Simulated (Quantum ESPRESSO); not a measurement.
# The (111) face of fcc Ca (6-atom slab): surface electronic structure, part 2 of 3

How far below the vacuum do the levels of the (111) face of fcc Ca (6-atom slab) lie, and where along the normal do they sit?

Quantum ESPRESSO 7.5; DFT, PBEsol, plane waves, ultrasoft GBRV pseudopotentials, scalar-relativistic.

So far: The structure; Relaxing the atoms.

## Step 3: Self-consistent run

The self-consistent run comes first.

scf.in

```
&control
  calculation = 'scf'
  prefix = 'pes'
  outdir = './tmp'
  pseudo_dir = './pp'
  tprnfor = .true.
/
&system
  ibrav = 0
  nat = 6
  ntyp = 1
  ecutwfc = 40.0
  ecutrho = 200.0
  occupations = 'smearing'
  nbnd = 44
  smearing = 'fd'
  degauss = 0.00367
/
&electrons
  conv_thr = 3.6e-08
  mixing_beta = 0.3
  electron_maxstep = 120
  mixing_mode = 'local-TF'
/
ATOMIC_SPECIES
Ca 40.0780 ca_pbesol_v1.uspp.F.UPF
CELL_PARAMETERS angstrom
 3.951595350 0.000000000 0.000000000
 1.975797670 3.422180360 0.000000000
 0.000000000 0.000000000 32.132318540
ATOMIC_POSITIONS crystal
Ca 1.000000000 0.000000000 0.739652530
Ca 0.333333330 0.333333330 0.646405680
Ca 0.666666670 0.666666670 0.550205900
Ca 1.000000000 0.000000000 0.449794100
Ca 0.333333330 0.333333330 0.353594320
Ca 0.666666670 0.666666670 0.260347470
K_POINTS automatic
12 12 1 0 0 0
```

Started as:

```
$ OMP_NUM_THREADS=1 mpirun -n 4 pw.x -nk 4 -in scf.in > scf.out
```

Log:

```text
[banner, memory and clock lines left out]
Program PWSCF v.7.5 starts

          URL

     Message from routine setup:
     using ibrav=0 with symmetry is DISCOURAGED, use correct ibrav instead

     G-vector sticks info

     bravais-lattice index     =            0
     lattice parameter (alat)  =       7.4674  a.u.
     unit-cell volume          =    2932.3380 (a.u.)^3
     number of atoms/cell      =            6
     number of atomic types    =            1
     number of electrons       =        60.00
     number of Kohn-Sham states=           44
     kinetic-energy cutoff     =      40.0000  Ry
     charge density cutoff     =     200.0000  Ry
     scf convergence threshold =      3.6E-08
     mixing beta               =       0.3000
     number of iterations used =            8  local-TF  mixing
     Exchange-correlation= SLA  PW   PSX  PSC
                           (   1   4  10   8   0   0   0)

     celldm(1)=   7.467433  celldm(2)=   0.000000  celldm(3)=   0.000000
     celldm(4)=   0.000000  celldm(5)=   0.000000  celldm(6)=   0.000000

     crystal axes: (cart. coord. in units of alat)
               a(1) = (   1.000000   0.000000   0.000000 )
               a(2) = (   0.500000   0.866025   0.000000 )
               a(3) = (   0.000000   0.000000   8.131480 )

     reciprocal axes: (cart. coord. in units 2 pi/alat)
               b(1) = (  1.000000 -0.577351  0.000000 )
               b(2) = (  0.000000  1.154701  0.000000 )
               b(3) = (  0.000000  0.000000  0.122979 )

     PseudoPot. # 1 for Ca read from file:
     ./pp/ca_pbesol_v1.uspp.F.UPF
     Pseudo is Ultrasoft + core correction, Zval = 10.0
     Generated by new atomic code, or converted to UPF format
     Using radial grid of  845 points,  6 beta functions with:
                l(1) =   0
                l(2) =   0
                l(3) =   1
                l(4) =   1
                l(5) =   2
                l(6) =   2
     Q(r) pseudized with  8 coefficients,  rinner =    1.500   1.500   1.500
                                                       1.500   1.500

     atomic species   valence    mass     pseudopotential
     Ca               10.00    40.07800     Ca( 1.00)

     12 Sym. Ops., with inversion, found ( 6 have fractional translation)

   Cartesian axes

     site n.     atom                  positions (alat units)
         1        Ca     tau(   1) = (   1.0000000   0.0000000   6.0144698  )
         2        Ca     tau(   2) = (   0.5000000   0.2886750   5.2562349  )
         3        Ca     tau(   3) = (   1.0000000   0.5773500   4.4739883  )
         4        Ca     tau(   4) = (   1.0000000   0.0000000   3.6574917  )
         5        Ca     tau(   5) = (   0.5000000   0.2886750   2.8752451  )
         6        Ca     tau(   6) = (   1.0000000   0.5773500   2.1170102  )

     number of k points=    19  Fermi-Dirac smearing, width (Ry)=  0.0037
                       cart. coord. in units 2pi/alat
        k(    1) = (   0.0000000   0.0000000   0.0000000), wk =   0.0138889
        k(    2) = (   0.0000000   0.0962251   0.0000000), wk =   0.0833333
        k(    3) = (   0.0000000   0.1924502   0.0000000), wk =   0.0833333
        k(    4) = (   0.0000000   0.2886753   0.0000000), wk =   0.0833333
        k(    5) = (   0.0000000   0.3849004   0.0000000), wk =   0.0833333
        k(    6) = (   0.0000000   0.4811254   0.0000000), wk =   0.0833333
        k(    7) = (   0.0000000  -0.5773505   0.0000000), wk =   0.0416667
        k(    8) = (   0.0833333   0.1443376   0.0000000), wk =   0.0833333
        k(    9) = (   0.0833333   0.2405627   0.0000000), wk =   0.1666667
        k(   10) = (   0.0833333   0.3367878   0.0000000), wk =   0.1666667
        k(   11) = (   0.0833333   0.4330129   0.0000000), wk =   0.1666667
        k(   12) = (   0.0833333  -0.6254631   0.0000000), wk =   0.1666667
        k(   13) = (   0.1666667   0.2886753   0.0000000), wk =   0.0833333
        k(   14) = (   0.1666667   0.3849004   0.0000000), wk =   0.1666667
        k(   15) = (   0.1666667  -0.6735756   0.0000000), wk =   0.1666667
        k(   16) = (   0.1666667  -0.5773505   0.0000000), wk =   0.0833333
        k(   17) = (   0.2500000  -0.7216882   0.0000000), wk =   0.0833333
        k(   18) = (   0.2500000  -0.6254631   0.0000000), wk =   0.1666667
        k(   19) = (   0.3333333  -0.5773505   0.0000000), wk =   0.0277778

     Dense  grid:   140145 G-vectors     FFT dimensions: (  36,  36, 288)

     Smooth grid:    99941 G-vectors     FFT dimensions: (  36,  36, 250)

     Initial potential from superposition of free atoms

     starting charge      59.9689, renormalised to      60.0000

     negative rho (up, down):  1.861E-05 0.000E+00
     Starting wfcs are   60 randomized atomic wfcs

     per-process dynamical memory:   137.6 Mb

     Self-consistent Calculation

     iteration #  1     ecut=    40.00 Ry     beta= 0.30
     Davidson diagonalization with overlap
     ethr =  1.00E-02,  avg # of iterations =  3.8

     negative rho (up, down):  1.883E-08 0.000E+00

     total energy              =    -449.01909082 Ry
     estimated scf accuracy    <       0.79979402 Ry

     iteration #  2     ecut=    40.00 Ry     beta= 0.30
     Davidson diagonalization with overlap
     ethr =  1.33E-03,  avg # of iterations =  2.2

     total energy              =    -448.96461617 Ry
     estimated scf accuracy    <       0.58456513 Ry

     iteration #  3     ecut=    40.00 Ry     beta= 0.30
     Davidson diagonalization with overlap
     ethr =  9.74E-04,  avg # of iterations =  2.6

     total energy              =    -449.00197031 Ry
     estimated scf accuracy    <       0.07357347 Ry

     iteration #  4     ecut=    40.00 Ry     beta= 0.30
     Davidson diagonalization with overlap
     ethr =  1.23E-04,  avg # of iterations =  4.2

     total energy              =    -449.00513145 Ry
     estimated scf accuracy    <       0.04557733 Ry

     iteration #  5     ecut=    40.00 Ry     beta= 0.30
     Davidson diagonalization with overlap
     ethr =  7.60E-05,  avg # of iterations =  2.1

     total energy              =    -449.00318473 Ry
     estimated scf accuracy    <       0.02348864 Ry

     iteration #  6     ecut=    40.00 Ry     beta= 0.30
     Davidson diagonalization with overlap
     ethr =  3.91E-05,  avg # of iterations =  7.2

     total energy              =    -449.00363877 Ry
     estimated scf accuracy    <       0.00623146 Ry

     iteration #  7     ecut=    40.00 Ry     beta= 0.30
     Davidson diagonalization with overlap
     ethr =  1.04E-05,  avg # of iterations =  9.1

[...]
estimated scf accuracy    <       0.00711381 Ry

     iteration # 11     ecut=    40.00 Ry     beta= 0.30
     Davidson diagonalization with overlap
     c_bands:  1 eigenvalues not converged
     ethr =  3.17E-06,  avg # of iterations = 11.2

     negative rho (up, down):  9.830E-04 0.000E+00

     total energy              =    -449.00322477 Ry
     estimated scf accuracy    <       0.00044072 Ry

     iteration # 12     ecut=    40.00 Ry     beta= 0.30
     Davidson diagonalization with overlap
     ethr =  7.35E-07,  avg # of iterations =  4.3

     negative rho (up, down):  2.984E-04 0.000E+00

     total energy              =    -449.00327519 Ry
     estimated scf accuracy    <       0.00010031 Ry

     iteration # 13     ecut=    40.00 Ry     beta= 0.30
     Davidson diagonalization with overlap
     ethr =  1.67E-07,  avg # of iterations =  3.2

     negative rho (up, down):  5.913E-05 0.000E+00

     total energy              =    -449.00327838 Ry
     estimated scf accuracy    <       0.00001620 Ry

     iteration # 14     ecut=    40.00 Ry     beta= 0.30
     Davidson diagonalization with overlap
     ethr =  2.70E-08,  avg # of iterations =  3.6

     negative rho (up, down):  2.944E-06 0.000E+00

     total energy              =    -449.00328176 Ry
     estimated scf accuracy    <       0.00000364 Ry

     iteration # 15     ecut=    40.00 Ry     beta= 0.30
     Davidson diagonalization with overlap
     ethr =  6.07E-09,  avg # of iterations =  3.4

     negative rho (up, down):  3.428E-05 0.000E+00

     total energy              =    -449.00328243 Ry
     estimated scf accuracy    <       0.00000255 Ry

     iteration # 16     ecut=    40.00 Ry     beta= 0.30
     Davidson diagonalization with overlap
     ethr =  4.26E-09,  avg # of iterations =  1.8

     negative rho (up, down):  2.774E-05 0.000E+00

     total energy              =    -449.00328270 Ry
     estimated scf accuracy    <       0.00000049 Ry

     iteration # 17     ecut=    40.00 Ry     beta= 0.30
     Davidson diagonalization with overlap
     ethr =  8.14E-10,  avg # of iterations =  1.9

     negative rho (up, down):  1.718E-05 0.000E+00

     total energy              =    -449.00328271 Ry
     estimated scf accuracy    <       0.00000011 Ry

     iteration # 18     ecut=    40.00 Ry     beta= 0.30
     Davidson diagonalization with overlap
     ethr =  1.78E-10,  avg # of iterations =  3.2

     negative rho (up, down):  1.795E-05 0.000E+00

     End of self-consistent calculation

          k = 0.0000 0.0000 0.0000 ( 12525 PWs)   bands (ev):

   -40.4797 -40.4797 -40.1200 -40.1141 -40.0006 -40.0006 -21.6070 -21.6070
   -21.4557 -21.4557 -21.4557 -21.4557 -21.2353 -21.1798 -21.1275 -21.1275
   -21.1189 -21.1189 -21.0743 -21.0678 -21.0102 -21.0102 -21.0102 -21.0102
    -2.1826  -1.9549  -1.4826  -0.8868  -0.1598   0.4968   1.7864   2.0705
     2.4148   2.9144   3.3575   3.8424   3.8424   3.8507   3.8507   3.8873
     4.0206   4.0207   4.0356   4.1220

          k = 0.0000 0.0962 0.0000 ( 12559 PWs)   bands (ev):

   -40.4791 -40.4791 -40.1194 -40.1137 -40.0001 -40.0001 -21.6061 -21.6061
   -21.4622 -21.4622 -21.4573 -21.4573 -21.2332 -21.1800 -21.1333 -21.1294
   -21.1262 -21.1202 -21.0731 -21.0678 -21.0164 -21.0163 -21.0117 -21.0117
    -2.0800  -1.8537  -1.3841  -0.7910  -0.0674   0.5905   1.8051   2.1109
     2.4458   2.9139   3.3241   3.7020   3.7133   3.7979   3.8738   3.9080
     3.9138   3.9441   4.0328   4.0717

          k = 0.0000 0.1925 0.0000 ( 12589 PWs)   bands (ev):

   -40.4777 -40.4777 -40.1177 -40.1125 -39.9987 -39.9987 -21.6034 -21.6034
   -21.4797 -21.4797 -21.4615 -21.4615 -21.2275 -21.1819 -21.1487 -21.1439
   -21.1342 -21.1239 -21.0711 -21.0680 -21.0333 -21.0328 -21.0159 -21.0158
    -1.7781  -1.5566  -1.0956  -0.5120   0.1991   0.8570   1.8571   2.2189
     2.5249   2.8940   3.1956   3.3756   3.3998   3.5283   3.5714   3.7349
     3.9017   4.0555   4.0743   4.1402

          k = 0.0000 0.2887 0.0000 ( 12591 PWs)   bands (ev):

   -40.4758 -40.4758 -40.1153 -40.1109 -39.9968 -39.9968 -21.5997 -21.5997
[...]
3.8749   4.0740   4.0929   4.1452

          k = 0.0000 0.3849 0.0000 ( 12565 PWs)   bands (ev):

[...]
3.8741   4.0103   4.0794   4.0802

          k = 0.0000 0.4811 0.0000 ( 12513 PWs)   bands (ev):

[...]
3.7756   3.9239   4.0104   4.0220

          k = 0.0000-0.5774 0.0000 ( 12466 PWs)   bands (ev):

[...]
3.7313   3.8911   3.9763   3.9837

          k = 0.0833 0.1443 0.0000 ( 12599 PWs)   bands (ev):

[...]
3.9032   4.0246   4.0450   4.1446

          k = 0.0833 0.2406 0.0000 ( 12598 PWs)   bands (ev):

[...]
3.8432   4.0219   4.0811   4.1946

          k = 0.0833 0.3368 0.0000 ( 12543 PWs)   bands (ev):

[...]
3.8402   3.9844   3.9960   4.1133

          k = 0.0833 0.4330 0.0000 ( 12536 PWs)   bands (ev):

[...]
3.7213   3.8630   3.8754   4.1588

          k = 0.0833-0.6255 0.0000 ( 12475 PWs)   bands (ev):

[...]
3.6286   3.7545   3.7776   4.1419

          k = 0.1667 0.2887 0.0000 ( 12545 PWs)   bands (ev):

[...]
3.7970   3.9370   3.9429   4.1144

          k = 0.1667 0.3849 0.0000 ( 12525 PWs)   bands (ev):

[...]
3.5835   3.7700   3.7771   4.1889

          k = 0.1667-0.6736 0.0000 ( 12475 PWs)   bands (ev):

[...]
3.4233   3.5649   3.5874   4.2884

          k = 0.1667-0.5774 0.0000 ( 12452 PWs)   bands (ev):

[...]
3.3542   3.4561   3.5089   4.2820

          k = 0.2500-0.7217 0.0000 ( 12472 PWs)   bands (ev):

[...]
3.2199   3.5054   3.5109   4.3614

          k = 0.2500-0.6255 0.0000 ( 12481 PWs)   bands (ev):

[...]
-21.1688 -21.1653 -21.0836 -21.0829 -21.0680 -21.0675 -21.0592 -21.0584
     0.9458   1.0720   1.3803   1.5970   1.6609   1.7145   1.8867   2.0104
     2.1320   2.2864   2.3788   2.4374   2.6361   2.6720   2.7623   2.8139
     3.0695   3.2697   3.2988   4.4322

          k = 0.3333-0.5774 0.0000 ( 12456 PWs)   bands (ev):

   -40.4709 -40.4709 -40.1081 -40.1081 -39.9919 -39.9919 -21.5906 -21.5906
   -21.5230 -21.5230 -21.5211 -21.5211 -21.2048 -21.2048 -21.2026 -21.1851
   -21.1702 -21.1702 -21.0746 -21.0746 -21.0714 -21.0714 -21.0680 -21.0673
     1.5220   1.5409   1.5409   1.6235   1.6459   1.6459   1.9012   1.9747
     1.9747   2.2827   2.2827   2.3361   2.6070   2.7158   2.7158   2.8828
     2.8828   3.0924   3.1336   4.6164

     the Fermi energy is     1.7853 ev

!    total energy              =    -449.00328271 Ry
     estimated scf accuracy    <          3.6E-09 Ry
     smearing contrib. (-TS)   =      -0.00488761 Ry
     internal energy E=F+TS    =    -448.99839510 Ry

     The total energy is F=E-TS. E is the sum of the following terms:
     one-electron contribution =   -1967.86506379 Ry
     hartree contribution      =     978.48874160 Ry
     xc contribution           =     -69.76279432 Ry
     ewald contribution        =     610.14072142 Ry

     convergence has been achieved in  18 iterations

     negative rho (up, down):  1.795E-05 0.000E+00

     Forces acting on atoms (cartesian axes, Ry/au):

     atom    1 type  1   force =     0.00000000    0.00000000    0.00098567
     atom    2 type  1   force =     0.00000000   -0.00000000   -0.00107356
     atom    3 type  1   force =     0.00000000   -0.00000000   -0.00444388
     atom    4 type  1   force =    -0.00000000   -0.00000000    0.00444388
     atom    5 type  1   force =    -0.00000000   -0.00000000    0.00107356
     atom    6 type  1   force =     0.00000000    0.00000000   -0.00098567

     Total force =     0.006614     Total SCF correction =     0.000218

     XML data file, charge density, pseudopotentials, collected wavefunctions

                                        0.00s GPU  (     506 calls)
```

It took 71 s on 4 MPI ranks of Intel Xeon 6975P-C (Granite Rapids), shared host; 4.7 min of CPU time.

## Step 4: Planar potential and vacuum level

pp.x writes the bare plus Hartree potential and average.x takes its planar mean, whose flat part in the vacuum is the vacuum level.

pp.in

```
&inputpp
  prefix = 'pes'
  outdir = './tmp'
  filplot = 'v.dat'
  plot_num = 11
/
```

average.in

```
1
v.dat
1.0
400
3
3.779
```

Started as:

```
$ OMP_NUM_THREADS=1 pp.x -in pp.in > pp.out
$ OMP_NUM_THREADS=1 average.x < average.in > average.out
```

Log:

```text
[banner, memory and clock lines left out]
Program POST-PROC v.7.5 starts

          URL

     ./tmp/pes.save/

     IMPORTANT: XC functional enforced from input :
     Exchange-correlation= PBESOL
                           (   1   4  10   8   0   0   0)
     Any further DFT definition will be discarded
     Please, verify this is what you really want

     G-vector sticks info

     negative rho (up, down):  1.795E-05 0.000E+00

     Calling punch_plot, plot_num =  11
     Writing data to file  v.dat
     Message from routine chdens:
     namelist plot not found or invalid, exiting
```

It took 3.5 s on 1 MPI rank.

Numbers from this step:

```
work function, upper face : 2.867 eV
work function, lower face : 2.867 eV
```

The planar mean, electrostatic potential oscillates, so the rows of the table below give means over windows of 3.09 Å about each position, cut where the curve ends. Its maxima inside the range that stand out by 2 % of the span (Å: eV): 9.9: 1.28, 12.9: 1.48, 16.1: 1.76, 19.2: 1.48, 22.3: 1.28. Its minima: 8.4: -11.3, 11.3: -11.1, 14.5: -11.2, 17.7: -11.2, 20.8: -11.1, 23.8: -11.3.

From the Fermi level. Table of planar mean, electrostatic potential by z; means over each step:

```
z (Å)  planar mean, electrostatic potential (eV)
 1.54                                       2.87
 4.63                                       2.78
 7.72                                      -3.38
10.81                                      -3.43
13.90                                      -3.38
16.99                                      -3.24
20.09                                      -3.34
23.17                                      -3.62
26.27                                       2.11
29.35                                       2.86
```

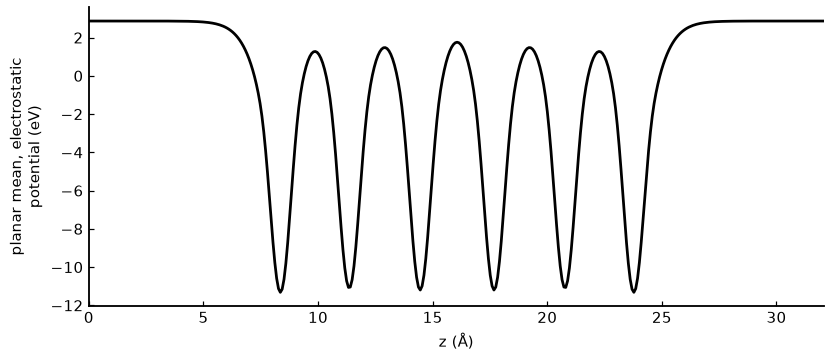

Planar mean, electrostatic potential, plotted against z.

[end of part 2 of 3]

[Logs are printed without paths, hosts, clocks, repeated set-up lines and the standing remarks that a program may print on its own settings, such as how far it seeks lower states.]

[Hosts, paths, dates, database ids (printed as entryN), source tags and the programs' standing remarks are cut or masked in the printed files.]

[Maps of the electrostatic potential energy from the unnamed code leave out the sawtooth potential of an applied field or a dipole correction, so their vacuum need not be flat; work functions include it.]
